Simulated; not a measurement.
**Na3BrO (Pm-3m): Na_i (6-fold void), q = −1**

How does the lattice of Na3BrO (Pm-3m) respond to Na_i (6-fold void) at charge −1, and which states lie at the filling edge? The model is a cell of 60 host atoms with 1 Na put in.

Main program and level: unnamed code; plane-wave PAW DFT, PBEsol; relaxation and single points of a defect supercell at fixed charge in a uniform background.

### 1. The structure

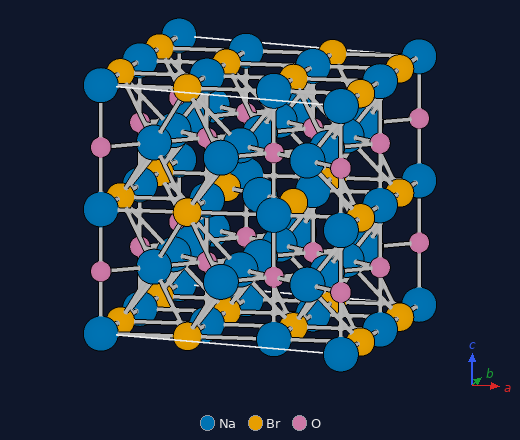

The starting structure, seen slightly off an axis (sodium blue, bromine orange, oxygen pink). Some periodic images of atoms are drawn too.

The cell holds 61 atoms: 37 Na, 12 Br and 12 O. Cell: a = 10.156 Å, b = 12.847 Å, c = 9.084 Å, α = 90.0°, β = 90.0°, γ = 108.4°. It derives from Na3BrO (space group Pm-3m). Nearest the centre at fractional (0.833, 0.583, 0.000): Na61 at 0.00 Å, Na9 at 2.27 Å, Br42 at 2.27 Å, Na51 at 2.27 Å, Na36 at 2.27 Å, Br40 at 2.27 Å, Na37 at 2.27 Å, O15 at 3.21 Å. The cell carries charge −1.

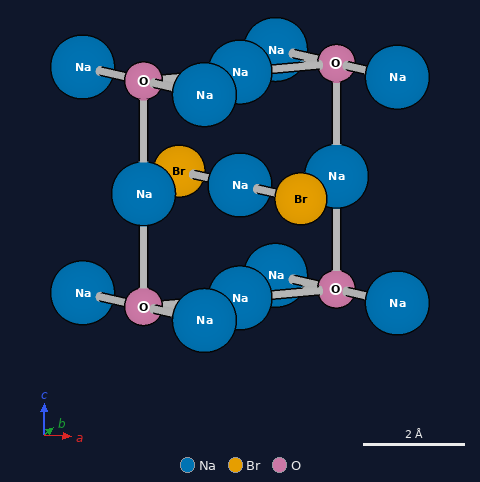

The atoms within 5 Å of the centre.

The host's dielectric constants go in as inputs: 3.26 for the electrons alone, 9.40 with the ions, from a response run on this crystal (DFPT, PBEsol) at that run's own cell.

The cell's shortest repeat is 9.1 Å.

Spin is on, and the cell's moment is fixed at 2 μB.

### 2. Geometry, PBEsol

Random displacements of about 0.05 Å break the site symmetry at the start, so that the relaxation can reach a distorted minimum if there is one. Forces are taken at one point at (¼, ¼, ¼). The cell holds 1 electron more than the neutral one, with a uniform background that keeps it neutral on the whole. The moment is locked at 2 μB to get this spin state; other moments, where tried, are runs of their own.

Contents of qm1_M2.relax/input.yaml:

```yaml
crystal:
  lattice:
    - [9.08406599, 4.54203299, 0.0]
    - [-9.08406599, 9.08406599, 0.0]
    - [0.0, 0.0, 9.08406599]
  atoms:
    - { symbol: Na, position: [0.16666667, 0.16666667, 0.25] }
    - { symbol: Na, position: [0.5, 0.0, 0.25] }
    - { symbol: Na, position: [0.83333333, 0.33333333, 0.25] }
    - { symbol: Na, position: [0.16666667, 0.41666667, 0.25] }
    - { symbol: Na, position: [0.5, 0.25, 0.25] }
    - { symbol: Na, position: [0.83333333, 0.08333333, 0.25] }
    - { symbol: Na, position: [0.0, 0.25, 0.0] }
    - { symbol: Na, position: [0.33333333, 0.08333333, 0.0] }
    - { symbol: Na, position: [0.66666667, 0.41666667, 0.0] }
    - { symbol: Br, position: [0.0, 0.0, 0.0] }
    - { symbol: Br, position: [0.33333333, 0.33333333, 0.0] }
    - { symbol: Br, position: [0.66666667, 0.16666667, 0.0] }
    - { symbol: O, position: [0.0, 0.25, 0.25] }
    - { symbol: O, position: [0.33333333, 0.08333333, 0.25] }
    - { symbol: O, position: [0.66666667, 0.41666667, 0.25] }
    - { symbol: Na, position: [0.16666667, 0.16666667, 0.75] }
    - { symbol: Na, position: [0.5, 0.0, 0.75] }
    - { symbol: Na, position: [0.83333333, 0.33333333, 0.75] }
    - { symbol: Na, position: [0.16666667, 0.41666667, 0.75] }
    - { symbol: Na, position: [0.5, 0.25, 0.75] }
    - { symbol: Na, position: [0.83333333, 0.08333333, 0.75] }
    - { symbol: Na, position: [0.0, 0.25, 0.5] }
    - { symbol: Na, position: [0.33333333, 0.08333333, 0.5] }
    - { symbol: Na, position: [0.66666667, 0.41666667, 0.5] }
    - { symbol: Br, position: [0.0, 0.0, 0.5] }
    - { symbol: Br, position: [0.33333333, 0.33333333, 0.5] }
    - { symbol: Br, position: [0.66666667, 0.16666667, 0.5] }
    - { symbol: O, position: [0.0, 0.25, 0.75] }
    - { symbol: O, position: [0.33333333, 0.08333333, 0.75] }
    - { symbol: O, position: [0.66666667, 0.41666667, 0.75] }
    - { symbol: Na, position: [0.16666667, 0.66666667, 0.25] }
    - { symbol: Na, position: [0.5, 0.5, 0.25] }
    - { symbol: Na, position: [0.83333333, 0.83333333, 0.25] }
    - { symbol: Na, position: [0.16666667, 0.91666667, 0.25] }
    - { symbol: Na, position: [0.5, 0.75, 0.25] }
    - { symbol: Na, position: [0.83333333, 0.58333333, 0.25] }
    - { symbol: Na, position: [0.0, 0.75, 0.0] }
    - { symbol: Na, position: [0.33333333, 0.58333333, 0.0] }
    - { symbol: Na, position: [0.66666667, 0.91666667, 0.0] }
    - { symbol: Br, position: [0.0, 0.5, 0.0] }
    - { symbol: Br, position: [0.33333333, 0.83333333, 0.0] }
    - { symbol: Br, position: [0.66666667, 0.66666667, 0.0] }
    - { symbol: O, position: [0.0, 0.75, 0.25] }
    - { symbol: O, position: [0.33333333, 0.58333333, 0.25] }
    - { symbol: O, position: [0.66666667, 0.91666667, 0.25] }
    - { symbol: Na, position: [0.16666667, 0.66666667, 0.75] }
    - { symbol: Na, position: [0.5, 0.5, 0.75] }
    - { symbol: Na, position: [0.83333333, 0.83333333, 0.75] }
    - { symbol: Na, position: [0.16666667, 0.91666667, 0.75] }
    - { symbol: Na, position: [0.5, 0.75, 0.75] }
    - { symbol: Na, position: [0.83333333, 0.58333333, 0.75] }
    - { symbol: Na, position: [0.0, 0.75, 0.5] }
    - { symbol: Na, position: [0.33333333, 0.58333333, 0.5] }
    - { symbol: Na, position: [0.66666667, 0.91666667, 0.5] }
    - { symbol: Br, position: [0.0, 0.5, 0.5] }
    - { symbol: Br, position: [0.33333333, 0.83333333, 0.5] }
    - { symbol: Br, position: [0.66666667, 0.66666667, 0.5] }
    - { symbol: O, position: [0.0, 0.75, 0.75] }
    - { symbol: O, position: [0.33333333, 0.58333333, 0.75] }
    - { symbol: O, position: [0.66666667, 0.91666667, 0.75] }
    - { symbol: Na, position: [0.833333, 0.583333, 0.0] }
  host:
    repeats: [1, 2, 2]
    atoms:
      - { symbol: Na, position: [0.16666667, 0.33333333, 0.5] }
      - { symbol: Na, position: [0.5, 0.0, 0.5] }
      # ... 13 more atoms of the perfect host
total_charge: -1
basis:
  ecutwfc: 420
  xc_grid: 2
hamiltonian:
  xc: pbesol
kpoints:
  mp_grid: { grid: [1, 1, 1], shift: [0.25, 0.25, 0.25] }
magnetization:
  spin_polarized: true
  initial_magnetization: 2
  spin_locking: { lock_magnetization: hard }
scf:
  occupations: { method: fixed }
  max_iter: 100
output:
  forces: true
  charged_corrections:
    epsilon: 3.26
    static_epsilon: 9.4
    defect_position: [0.833333, 0.583333, 0.0]
relax:
  f_tol: 0.02
  max_steps: 80
  random_displacement: { amplitude: 0.05, seed: 6575 }
checkpoint:
  write: "../qm1_M2.relax.run"
  compress: false
  write_wavefunctions: true
  write_every: 100000
```

The run is started by

```
$ dft run input.yaml --threads 4 --pin off --max-ram 7536MiB --backend cpu --events-out ev --progress --plain --runs-dir out
```

Numbers of over 12 decimals in the logs are rounded to 6 here.

The program printed:

```text
[... repeated set-up lines and file paths are left out, and long positions are rounded to six places ...]
Engine: dft, aarch64-unknown-linux-gnu
Pseudopotentials: kind: paw
Pseudopotential: Na, paw, valence charge 9, recommended cutoff 420 eV (normal), Na.paw
Pseudopotential: Br, paw, valence charge 7, recommended cutoff 420 eV (normal), Br.paw
Pseudopotential: O, paw, valence charge 6, recommended cutoff 420 eV (normal), O.paw
Functional definition: PBEsol
  exchange = pbesol_x
  correlation = pbesol_c
Crystal: 61 atoms, lattice volume = 1124.429 Å³
Basis set: ecut = 420 eV, 22007 PW (Γ), exchange–correlation on 144×180×128 points (8 copies of the dense FFT grid, shifted against one another)
Bands: 307, of which v1, the nominal top of the filled ones, is band 245 counted from 1 (244 counted from 0)
Symmetry: 1 space group operations
k-points: 1
Non-local potential: Na, projectors of the file, l = 0: 3, l = 1: 2, l = 2: 1
Non-local potential: Br, projectors of the file, l = 0: 2, l = 1: 2, l = 2: 2
Non-local potential: O, projectors of the file, l = 0: 2, l = 1: 2, l = 2: 1
PAW form: soft (Blöchl's): semilocal exchange-correlation on the pseudo side does not see the compensation charge
PAW frozen core: Na, regenerated for the run's functional, and the local potential with it (the file was generated under x = pbe(κ = 0.804, μ = 0.219515), c = pbe(β = 0.066725))
PAW frozen core: Br, regenerated for the run's functional, and the local potential with it (the file was generated under x = pbe(κ = 0.804, μ = 0.219515), c = pbe(β = 0.066725))
PAW frozen core: O, regenerated for the run's functional, and the local potential with it (the file was generated under x = pbe(κ = 0.804, μ = 0.219515), c = pbe(β = 0.066725))
PAW one-centre angular grid: Na, 110 points (default); XC on 64 Gauss nodes
PAW one-centre angular grid: Br, 110 points (default); XC on 64 Gauss nodes
PAW one-centre angular grid: O, 110 points (default); XC on 64 Gauss nodes
Initial density: superposition of atomic densities (chi_scale 0.1, normalization cell, long waves kept (reshape's long-wave potential 0.22 eV rms))
Starting moments: Σ|m| = 2 μB on 61 of 61 sites
Initial wavefunctions: pseudopotential atomic-orbital guess
Functional: x = pbesol(κ = 0.804, μ = 0.123457), c = pbesol(β = 0.046)
SCF iter   1: F=—  HF=-94243.010999 eV  |F-HF|=—  |Δ(HF+E_count)|=         —  Δρ=3.75e-2 (↑3.37e-2 ↓3.75e-2)  dr2=6.60e1  dr2_m=7.72e-2  M=2.000 μB ∫|m|=2.001 μB  β_m=0.30  ethr=3.10e-3  ⟨swp⟩=5.0  Hψ=2049  notcnv=0  defer=118
preconditioner: auto → Resta (q_TF=auto, 2.376 Å⁻¹)  ε∞=4.2  [insulator: Δε(μ)=0.347 eV  Ē_g=7.465 eV  n_scr=252 (ndim 8)  ℏωp=13.4 eV  f_vac=0.000  ε∞_Penn≈4.2]
spin=Collinear: Resta preconditioning applied to the charge; magnetization (m = ρ↑ − ρ↓) channel mixes plain (no charge-response kernel on spin).
SCF iter   2: F=—  HF=-94227.433424 eV  |F-HF|=—  |Δ(HF+E_count)|=    1.56e1  Δρ=2.18e-2 (↑1.89e-2 ↓2.18e-2)  dr2=2.82e1  dr2_m=3.67e-2  M=2.000 μB ∫|m|=2.001 μB  β_m=0.52  ethr=3.10e-3  ⟨swp⟩=3.0  Hψ=1160  notcnv=0  defer=118
SCF iter   3: F=—  HF=-94216.713124 eV  |F-HF|=—  |Δ(HF+E_count)|=    1.07e1  Δρ=7.76e-3 (↑7.67e-3 ↓7.76e-3)  dr2=3.26e0  dr2_m=2.98e-3  M=2.000 μB ∫|m|=2.009 μB  β_m=0.58  ethr=3.10e-3  ⟨swp⟩=3.0  Hψ=939  notcnv=0  defer=118
SCF iter   4: F=—  HF=-94215.648840 eV  |F-HF|=—  |Δ(HF+E_count)|=    1.06e0  Δρ=3.51e-3 (↑3.29e-3 ↓3.51e-3)  dr2=1.01e0  dr2_m=4.23e-4  M=2.000 μB ∫|m|=2.017 μB  β_m=0.65  ethr=6.66e-4  ⟨swp⟩=2.0  Hψ=850  notcnv=0  defer=120
SCF iter   5: F=—  HF=-94215.398174 eV  |F-HF|=—  |Δ(HF+E_count)|=   2.51e-1  Δρ=1.13e-3 (↑1.05e-3 ↓1.13e-3)  dr2=5.35e-2  dr2_m=1.17e-4  M=2.000 μB ∫|m|=2.027 μB  β_m=0.81  ethr=2.07e-4  ⟨swp⟩=2.5  Hψ=653  notcnv=0  defer=120
SCF iter   6: F=—  HF=-94215.415923 eV  |F-HF|=—  |Δ(HF+E_count)|=   1.77e-2  Δρ=7.20e-4 (↑7.14e-4 ↓7.20e-4)  dr2=2.12e-2  dr2_m=4.26e-6  M=2.000 μB ∫|m|=2.027 μB  β_m=0.67  ethr=1.09e-5  ⟨swp⟩=3.0  Hψ=853  notcnv=0  defer=120
SCF iter   7: F=—  HF=-94215.413353 eV  |F-HF|=—  |Δ(HF+E_count)|=   2.57e-3  Δρ=2.19e-4 (↑2.19e-4 ↓2.16e-4)  dr2=2.17e-3  dr2_m=1.75e-6  M=2.000 μB ∫|m|=2.027 μB  β_m=0.69  ethr=4.33e-6  ⟨swp⟩=2.0  Hψ=695  notcnv=0  defer=120
SCF iter   8: F=—  HF=-94215.414460 eV  |F-HF|=—  |Δ(HF+E_count)|=   1.11e-3  Δρ=5.53e-5 (↑5.53e-5 ↓5.52e-5)  dr2=1.31e-4  dr2_m=2.70e-7  M=2.000 μB ∫|m|=2.027 μB  β_m=0.78  ethr=4.43e-7  ⟨swp⟩=2.0  Hψ=691  notcnv=0  defer=120
SCF iter   9: F=—  HF=-94215.414600 eV  |F-HF|=—  |Δ(HF+E_count)|=   1.40e-4  Δρ=1.84e-5 (↑1.84e-5 ↓1.84e-5)  dr2=1.66e-5  dr2_m=3.50e-8  M=2.000 μB ∫|m|=2.027 μB  β_m=0.88  ethr=2.67e-8  ⟨swp⟩=2.5  Hψ=660  notcnv=0  defer=120
SCF iter  10: F=—  HF=-94215.414617 eV  |F-HF|=—  |Δ(HF+E_count)|=   1.76e-5  Δρ=2.14e-5 (↑2.13e-5 ↓2.14e-5)  dr2=1.86e-5  dr2_m=2.06e-9  M=2.000 μB ∫|m|=2.027 μB  β_m=0.65  ethr=2.04e-9  ⟨swp⟩=4.0  Hψ=1676  notcnv=0
SCF iter  11: F=-94215.414614 eV  HF=-94215.414614 eV  |F-HF|=2.30e-7  |Δ(HF+E_count)|=   3.41e-6  Δρ=3.33e-6 (↑3.23e-6 ↓3.33e-6)  dr2=3.99e-7  dr2_m=1.95e-9  M=2.000 μB ∫|m|=2.027 μB  ethr=2.04e-9  ⟨swp⟩=2.0  Hψ=1729  notcnv=0
SCF 1 converged in 11 iterations: F = -94215.414614 eV  dr2 = 3.99e-7
  greatest PAW one-centre occupation: 1.001 electrons in one spin orbital (limit 2), on the Na atom at site 60 (counted from 0), in its partial waves of l = 1
relax step   1: F+E_penalty+E_count = -94215.41461406 eV  Δ(F+E_penalty+E_count) = +0.000e0 eV  max|allowed force component| = 3.255e0 eV/Å  Δτ_max = 0.0000 Å  (11 SCF iters, dr2 threshold 1.00e-5 eV, accepted)
[... the SCF cycles and remarks between the steps are left out from here to the last step ...]
relax step   2: F+E_penalty+E_count = -94217.05729187 eV  Δ(F+E_penalty+E_count) = -1.643e0 eV  max|allowed force component| = 1.418e0 eV/Å  Δτ_max = 0.1979 Å  (5 SCF iters, dr2 threshold 1.00e-4 eV, accepted)
relax step   3: F+E_penalty+E_count = -94218.09586227 eV  Δ(F+E_penalty+E_count) = -1.039e0 eV  max|allowed force component| = 6.000e-1 eV/Å  Δτ_max = 0.1967 Å  (6 SCF iters, dr2 threshold 1.00e-4 eV, accepted)
relax step   4: F+E_penalty+E_count = -94218.40988347 eV  Δ(F+E_penalty+E_count) = -3.140e-1 eV  max|allowed force component| = 1.545e-1 eV/Å  Δτ_max = 0.2000 Å  (6 SCF iters, dr2 threshold 6.44e-5 eV, accepted)
relax step   5: F+E_penalty+E_count = -94218.48144580 eV  Δ(F+E_penalty+E_count) = -7.156e-2 eV  max|allowed force component| = 1.849e-1 eV/Å  Δτ_max = 0.2000 Å  (8 SCF iters, dr2 threshold 1.58e-6 eV, accepted)
relax step   6: F+E_penalty+E_count = -94218.53733308 eV  Δ(F+E_penalty+E_count) = -5.589e-2 eV  max|allowed force component| = 1.283e-1 eV/Å  Δτ_max = 0.1952 Å  (8 SCF iters, dr2 threshold 2.27e-6 eV, accepted)
relax step   7: F+E_penalty+E_count = -94218.58509049 eV  Δ(F+E_penalty+E_count) = -4.776e-2 eV  max|allowed force component| = 8.778e-2 eV/Å  Δτ_max = 0.2000 Å  (6 SCF iters, dr2 threshold 7.92e-6 eV, accepted)
relax step   8: F+E_penalty+E_count = -94218.61822995 eV  Δ(F+E_penalty+E_count) = -3.314e-2 eV  max|allowed force component| = 9.574e-2 eV/Å  Δτ_max = 0.1962 Å  (8 SCF iters, dr2 threshold 3.61e-6 eV, accepted)
relax step   9: F+E_penalty+E_count = -94218.64165594 eV  Δ(F+E_penalty+E_count) = -2.343e-2 eV  max|allowed force component| = 2.565e-2 eV/Å  Δτ_max = 0.0851 Å  (6 SCF iters, dr2 threshold 4.29e-6 eV, accepted)
SCF iter   1: F=—  HF=-94218.645959 eV  |F-HF|=—  |Δ(HF+E_count)|=         —  Δρ=6.00e-4 (↑4.98e-4 ↓6.00e-4)  dr2=9.08e-3  dr2_m=4.86e-5  M=2.000 μB ∫|m|=2.028 μB  β_m=0.30  ethr=1.72e-5  ⟨swp⟩=5.5  Hψ=1564  notcnv=0  defer=120
SCF iter   2: F=—  HF=-94218.644150 eV  |F-HF|=—  |Δ(HF+E_count)|=   1.81e-3  Δρ=4.27e-4 (↑3.51e-4 ↓4.27e-4)  dr2=4.60e-3  dr2_m=2.56e-5  M=2.000 μB ∫|m|=2.028 μB  β_m=0.65  ethr=1.85e-6  ⟨swp⟩=1.5  Hψ=657  notcnv=0  defer=120
SCF iter   3: F=—  HF=-94218.642308 eV  |F-HF|=—  |Δ(HF+E_count)|=   1.84e-3  Δρ=9.21e-5 (↑9.21e-5 ↓8.61e-5)  dr2=3.44e-4  dr2_m=3.11e-7  M=2.000 μB ∫|m|=2.028 μB  β_m=0.56  ethr=9.38e-7  ⟨swp⟩=2.0  Hψ=990  notcnv=0  defer=120
SCF iter   4: F=—  HF=-94218.642240 eV  |F-HF|=—  |Δ(HF+E_count)|=   6.80e-5  Δρ=2.74e-5 (↑2.36e-5 ↓2.74e-5)  dr2=2.90e-5  dr2_m=1.97e-7  M=2.000 μB ∫|m|=2.028 μB  β_m=0.67  ethr=7.03e-8  ⟨swp⟩=2.0  Hψ=665  notcnv=0  defer=116
SCF iter   5: F=—  HF=-94218.643007 eV  |F-HF|=—  |Δ(HF+E_count)|=   7.67e-4  Δρ=7.79e-6 (↑7.07e-6 ↓7.79e-6)  dr2=2.46e-6  dr2_m=1.54e-8  M=2.000 μB ∫|m|=2.028 μB  β_m=0.82  ethr=5.92e-9  ⟨swp⟩=2.0  Hψ=914  notcnv=0  defer=115
SCF iter   6: F=—  HF=-94218.643008 eV  |F-HF|=—  |Δ(HF+E_count)|=   8.39e-7  Δρ=2.22e-6 (↑2.16e-6 ↓2.22e-6)  dr2=2.21e-7  dr2_m=3.71e-10  M=2.000 μB ∫|m|=2.028 μB  β_m=0.82  ethr=5.02e-10  ⟨swp⟩=2.0  Hψ=951  notcnv=0  defer=115
SCF iter   7: F=—  HF=-94218.643008 eV  |F-HF|=—  |Δ(HF+E_count)|=   5.51e-8  Δρ=2.01e-6 (↑2.01e-6 ↓2.01e-6)  dr2=1.69e-7  dr2_m=6.70e-11  M=2.000 μB ∫|m|=2.028 μB  β_m=0.67  ethr=2.04e-11  ⟨swp⟩=3.0  Hψ=1600  notcnv=0
SCF iter   8: F=-94218.643008 eV  HF=-94218.643008 eV  |F-HF|=3.71e-9  |Δ(HF+E_count)|=   1.93e-8  Δρ=4.78e-7 (↑4.78e-7 ↓4.76e-7)  dr2=1.01e-8  dr2_m=1.11e-11  M=2.000 μB ∫|m|=2.028 μB  ethr=2.04e-11  ⟨swp⟩=1.0  Hψ=1299  notcnv=0
SCF 10 converged in 8 iterations: F = -94218.643008 eV  dr2 = 1.01e-8
relax step  10: F+E_penalty+E_count = -94218.64300820 eV  Δ(F+E_penalty+E_count) = -1.352e-3 eV  max|allowed force component| = 4.232e-3 eV/Å  Δτ_max = 0.0308 Å  (8 SCF iters, accepted)
NSCF: frozen V_eff on 1 k-points
the band table was solved once a step of the walk had ended and its energy, with any forces and stress, was formed, with the checks that follow a solve (2427 applications of the Hamiltonian). They found nothing against the state; [...]
SCF converged after 8 iterations
Stability checked in part: among states of this total moment the steps that led to this state did not find it unstable. No probe was made; neither looks for a lower state of another moment (fixed_total_moment; see scf.lower_state_search)
Magnetization: 2.0000 μB (246.0000 up, 244.0000 down)
Absolute magnetization: 2.0317 μB (∫|ρ↑−ρ↓|, with the PAW one-centre terms)
Spin contamination: 0.0019 ħ² per cell (⟨S²⟩ above its minimum at these occupations)
Per-site moments (μB) at R_I (Å): [(0.00466347, 0.933318), (0.00428934, 0.932740), (0.00479736, 0.933852), [... 58 left out ...]
Free energy (F): -94218.643008 eV
Harris-Foulkes:  -94218.643008 eV  (|F-HF|=3.71e-9)
Internal energy: -94218.643008 eV  (E = F + TS)
E sigma→0 (E₀):  -94218.643008 eV
Fermi energy:    6.576404 (↑ 6.783632, ↓ 3.660729) eV
--- Per-component energies (eV) ---
  E_band       = -7738.682927
  E_kinetic    = 8199.477311
  E_local      = -54758.785145  (includes V_loc(G=0)·N_el)
  E_nonlocal   = 5728.164117
  E_hartree    = 19670.301836
  E_xc         = -5469.363589
  E_vxc        = -4252.909162  (∫ρ·V_xc dr)
  E_paw        = -37631.109479  (= ΣΔE_a)
  E_vpaw       = -1995.261669  (= ΣTr[D̂ρ^β])
  E_aug_tail   = 0.028097  (compensation charges beyond the density's cutoff)
  E_ewald      = -29960.910526
  E_core_change = 3.554368  (= ΣΔE_core)
  E_smearing   = -0.000000  (= −TS)
  E_closure    = 0.000000  (closes the sum)
  E_deformation_potential = -11.616308  (in the stress; not in F)
  Σ components = -94218.643008   (vs F -94218.643008, Δ=0.00e0)
--- Forces (eV/Å), atoms counted from 1 ---
  atom   1  Na     0.00001086    -0.00069877    -0.00036966
  atom   2  Na     0.00063084    -0.00111978    -0.00054728
  [... 6 atoms left out ...]
  atom   9  Na    -0.00060024     0.00056248    -0.00009151
  [... 5 atoms left out ...]
  atom  15  O     -0.00020174     0.00001556    -0.00111366
  [... 14 atoms left out ...]
  atom  30  O     -0.00038721    -0.00037534     0.00084362
  [... 5 atoms left out ...]
  atom  36  Na    -0.00064053     0.00036752    -0.00084714
  atom  37  Na    -0.00006648     0.00093036     0.00011278
  [... 2 atoms left out ...]
  atom  40  Br    -0.00077344    -0.00060791    -0.00056304
  [... 1 atom left out ...]
  atom  42  Br     0.00267544    -0.00212849    -0.00013198
  atom  43  O      0.00045910     0.00074545     0.00052763
  [... 7 atoms left out ...]
  atom  51  Na    -0.00047083     0.00012618     0.00124665
  [... 9 atoms left out ...]
  atom  61  Na    -0.00016866     0.00423187     0.00043586
  max |Σ_I F_I| component: 1.79e-5 eV/Å
--- Charged-cell corrections in eV (Makov–Payne, q = -1.000 e, ε = 9.400) ---
  F (periodic)     = -94218.643008  (uncorrected; the corrections below are reported, never added to it)
  E_corr1          = +0.204511  (monopole, q²α_M/2εL)
  F Makov-Payne    = -94218.438497  (F + E_corr1; no measured alignment; for a localised charge, not one spread in a band: unchecked)
  no potential alignment in this run, which stands beside a crystal: run the host's input off dft write-host-input, and read the two finished runs by dft place-levels (neither reads a slab, a wire or a sheet, whose cell leaves a vacuum)
--- Band table (eV) ---
  k-point 0 ↑: bands = ["-47.2152", "-47.1503", "-47.0896", "-46.5770", [... 299 left out ...] "11.3335", "11.3715", "11.4042", "11.4861"]
  k-point 0 ↓: bands = ["-47.2046", "-47.1422", "-47.0817", "-46.5693", [... 299 left out ...] "11.4395", "11.4734", "11.5067", "11.5872"]
--- Relaxed structure (10 steps of the walk, 10 accepted, 0 SCFs on fresh bases) ---
  F+E_penalty+E_count = -94218.64300820 eV   max|allowed force component| = 4.232e-3 eV/Å
  atoms:
    - { symbol: Na, position: [0.163356, 0.164117, 0.249001] }
    - { symbol: Na, position: [0.498915, -0.001528, 0.250664] }
    [... 6 atoms left out ...]
    - { symbol: Na, position: [0.661162, 0.411760, 0.000152] }
    [... 5 atoms left out ...]
    - { symbol: O, position: [0.664477, 0.414462, 0.250745] }
    [... 14 atoms left out ...]
    - { symbol: O, position: [0.664540, 0.414566, 0.749560] }
    [... 5 atoms left out ...]
    - { symbol: Na, position: [0.826788, 0.577177, 0.283372] }
    - { symbol: Na, position: [0.084124, 0.835751, -1.8482656380593108e-5] }
    [... 2 atoms left out ...]
    - { symbol: Br, position: [0.008879, 0.481959, 8.772999931954095e-5] }
    [... 1 atom left out ...]
    - { symbol: Br, position: [0.641278, 0.665281, -0.000125] }
    - { symbol: O, position: [-0.002657, 0.747244, 0.223447] }
    [... 7 atoms left out ...]
    - { symbol: Na, position: [0.826104, 0.577618, 0.716725] }
    [... 9 atoms left out ...]
    - { symbol: Na, position: [0.909345, 0.657870, 3.884193814959862e-5] }
```

Run time: 5.2 min. Hardware: 4 threads of Arm Neoverse V1, shared host; peak memory 3.6 GiB.

(Continued in part 2 of 2.)

[Logs are printed without paths, hosts, clocks, repeated set-up lines and the standing remarks that a program may print on its own settings, such as how far it seeks lower states.]

[Hosts, paths, dates, database ids (printed as entryN), source tags and the programs' standing remarks are cut or masked in the printed files.]

[A defect's name tells the site on which it was built; relaxed atoms can leave that site.]

[For some hosts the program warned that the k-mesh of the response run may be too coarse for force constants and the static dielectric constant; such warnings are not shown here.]
